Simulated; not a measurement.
# Geometry relaxation, with input and output: H$_{2}$O

System: H$_{2}$O.
Method: RKS PBE0-D4/def2-TZVP.

Figures and captions count atoms from 1; the log counts them from 0 in places.

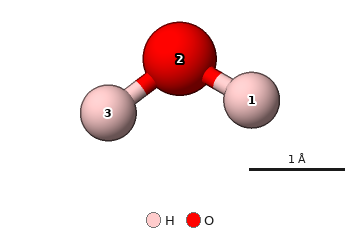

Figure 1. The starting structure (ball-and-stick view, seen at a tilt; atoms are numbered from 1 in the order of the input). Bond lengths as drawn: H–O 0.96 Å.

### The input
```yaml
crystal:
  periodic: [false, false, false]
  atoms:
    - {symbol: H, position_ang: [1.642234, 1.061283, -0.126207]}
    - {symbol: O, position_ang: [2.109927, 0.218543, -0.126629]}
    - {symbol: H, position_ang: [2.592588, 0.193143, -0.955664]}
basis:
  gaussian: {orbitals: def2-TZVP}
hamiltonian: {xc: pbe0, dispersion: d4}
relax: {f_tol: 0.005, max_steps: 200}
```

Hardware: 4 threads of AMD EPYC, 31 GiB of memory available, shared host.

Launched with:
```bash
dft run in.yaml --threads 4 --pin off --events-out ev --progress --plain --max-ram 9574MiB
```

### What the program printed
```
Functional definition: PBE0
  name "PBE0"
  cite "Adamo & Barone, J. Chem. Phys. 110, 6158 (1999) doi:10.1063/1.478522"
  cite "Perdew, Burke & Ernzerhof, Phys. Rev. Lett. 77, 3865 (1996) doi:10.1103/PhysRevLett.77.3865"
  parent pbe
  parameter a = 0.25
  parameter kappa = 0.804
  parameter beta = 0.06672455060314922
  exchange = (1 - a)*pbe_x(kappa = kappa, mu = beta*pi^2/3) + a*exact_x
  correlation = pbe_c(beta = beta)
239 factors; their error is unknown
mean field evaluation 1: about -2074.4222 eV, gradient 5.0e1 eV
mean field evaluation 2: about -2069.6000 eV, gradient 7.3e1 eV
mean field evaluation 4: about -2078.3288 eV, gradient 1.7e-1 eV
mean field evaluation 8: about -2078.3323 eV, gradient 2.6e-1 eV
mean field -2078.33240234 eV, -76.3773070417 hartree, gradient 1.3e-5 eV, S^2 0.000000; 0 other end points of the search recorded, 0 dependent functions left out
the calculation of the forces begins
reference -2078.33241638 eV, -76.3773075575 hartree; 5, 5 occupied and 38, 38 virtual orbitals, 239 factors
relax step   1: F+E_penalty+E_count = -2078.33666196 eV  Δ(F+E_penalty+E_count) = +0.000e0 eV  max|allowed force component| = 1.967e-1 eV/Å  Δτ_max = 0.0000 Å  (23 SCF iters, accepted)
these checks for a lower state are left out or cut short: starts, cluster_reference, orbital_swaps, neighbouring_geometries, increment
239 factors; their error is unknown
mean field evaluation 16: about -2078.3293 eV, gradient 3.6e-1 eV
mean field -2078.33302475 eV, -76.3773299149 hartree, gradient 1.2e-5 eV, S^2 0.000000; 0 other end points of the search recorded, 0 dependent functions left out
the calculation of the forces begins
reference -2078.33303875 eV, -76.3773304295 hartree; 5, 5 occupied and 38, 38 virtual orbitals, 239 factors
relax step   2: F+E_penalty+E_count = -2078.33728020 eV  Δ(F+E_penalty+E_count) = -6.182e-4 eV  max|allowed force component| = 3.660e-2 eV/Å  Δτ_max = 0.0033 Å  (28 SCF iters, accepted)
these checks for a lower state are left out or cut short: starts, cluster_reference, orbital_swaps, neighbouring_geometries, increment
239 factors; their error is unknown
mean field -2078.33307336 eV, -76.3773317013 hartree, gradient 1.2e-5 eV, S^2 0.000000; 0 other end points of the search recorded, 0 dependent functions left out
the calculation of the forces begins
reference -2078.33308736 eV, -76.3773322157 hartree; 5, 5 occupied and 38, 38 virtual orbitals, 239 factors
relax step   3: F+E_penalty+E_count = -2078.33732835 eV  Δ(F+E_penalty+E_count) = -4.816e-5 eV  max|allowed force component| = 1.194e-2 eV/Å  Δτ_max = 0.0013 Å  (28 SCF iters, accepted)
these checks for a lower state are left out or cut short: starts, cluster_reference, orbital_swaps, neighbouring_geometries, increment
239 factors; their error is unknown
mean field evaluation 32: about -2078.3295 eV, gradient 2.6e-1 eV
mean field -2078.33307679 eV, -76.3773318274 hartree, gradient 1.2e-5 eV, S^2 0.000000; 0 other end points of the search recorded, 0 dependent functions left out
the calculation of the forces begins
reference -2078.33309080 eV, -76.3773323421 hartree; 5, 5 occupied and 38, 38 virtual orbitals, 239 factors
relax step   4: F+E_penalty+E_count = -2078.33733263 eV  Δ(F+E_penalty+E_count) = -4.275e-6 eV  max|allowed force component| = 2.302e-4 eV/Å  Δτ_max = 0.0004 Å  (27 SCF iters, accepted)
```

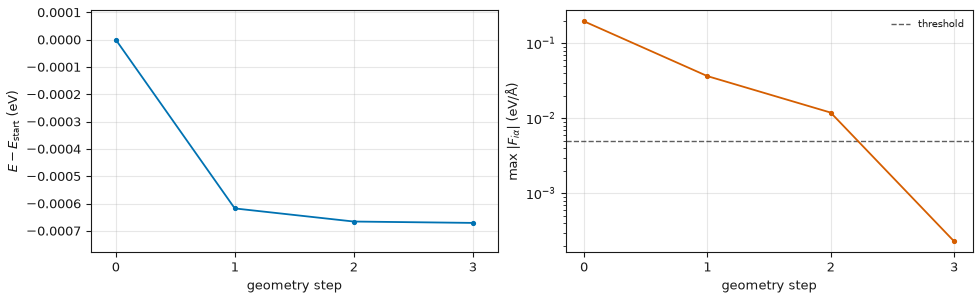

Figure 2. Progress of the relaxation, step by step (the first geometry is step 0 here and step 1 in the log). The atom that moves furthest after the best rigid fit is H1 (0.005 Å). Largest moves by element: H 0.005 Å, O 0.002 Å. Among the contacts that change: H1–O2 0.964 → 0.960 Å. The energy falls by 0.001 eV in 3 geometry steps. The largest force component goes from 0.2 to 0.00023 eV/Å. (Atoms are counted from 1 in the order of the input.)

```
239 factors; their error is unknown
mean field -2078.33307679 eV, -76.3773318274 hartree, gradient 1.2e-5 eV, S^2 0.000000; 1 other end points of the search recorded, 0 dependent functions left out
the calculation of the forces begins
reference -2078.33309080 eV, -76.3773323421 hartree; 5, 5 occupied and 38, 38 virtual orbitals, 239 factors
Total energy: -2078.33734663 eV, -76.3774887411 hartree
Atom 0 at     1.645227     1.058582    -0.128852 Å, force    -0.000091     0.000070     0.000092 eV/Å
Atom 1 at     2.108998     0.218527    -0.124969 Å, force     0.000119     0.000020    -0.000230 eV/Å
Atom 2 at     2.590524     0.195860    -0.954678 Å, force    -0.000028    -0.000090     0.000138 eV/Å
Dipole moment:     0.006547     0.301392    -0.307366 e Å
```

### Trajectory as extended XYZ (Å, eV, eV/Å), 4 frames, from step=1 to step=4
```
3
Properties=species:S:1:pos:R:3:forces:R:3 step=1 energy=-2078.33666
H     1.6422    1.0613   -0.1262    0.1309  -0.1967  -0.0386
O     2.1099    0.2185   -0.1266   -0.1084   0.1576   0.0371
H     2.5926    0.1931   -0.9557   -0.0225   0.0391   0.0014
3
Properties=species:S:1:pos:R:3:forces:R:3 step=2 energy=-2078.33728
H     1.6443    1.0592   -0.1278    0.0296  -0.0366  -0.0164
O     2.1092    0.2190   -0.1258   -0.0235   0.0200   0.0220
H     2.5913    0.1948   -0.9550   -0.0061   0.0166  -0.0055
3
Properties=species:S:1:pos:R:3:forces:R:3 step=3 energy=-2078.33733
H     1.6450    1.0586   -0.1285   -0.0010   0.0070  -0.0050
O     2.1090    0.2188   -0.1252    0.0019  -0.0119   0.0083
H     2.5907    0.1955   -0.9547   -0.0009   0.0050  -0.0032
3
Properties=species:S:1:pos:R:3:forces:R:3 step=4 energy=-2078.33733
H     1.6452    1.0586   -0.1289   -0.0001   0.0001   0.0001
O     2.1090    0.2185   -0.1250    0.0001   0.0000  -0.0002
H     2.5905    0.1959   -0.9547    0.0000  -0.0001   0.0001
```

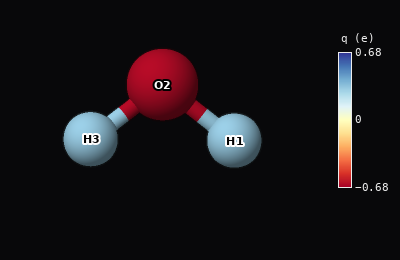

Figure 3. Mulliken charges, as the colour of each atom (ball-and-stick view, seen on its broad side; atoms are numbered from 1 in the order of the input; Mulliken charges depend strongly on the basis). By element: H +0.32 and O −0.65 e.

### Results in brief

```tsv
quantity	value
outcome	converged
total energy	−2078.3373 eV
mean-field energy	−2078.3331 eV
dispersion energy	−0.0043 eV
SCF solution under orbital rotations	stable
largest force (length of the vector) at the end	under 0.001 eV/Å
dipole moment	2.07 D
peak memory	0.52 GiB
```

Timing: the PBE0-D4/def2-TZVP relaxation behind this (3 atoms in its input) took 0.3 s of wall time on 4 threads of AMD EPYC 9R45. The machine was shared, so the time is rough. The program was a development build.
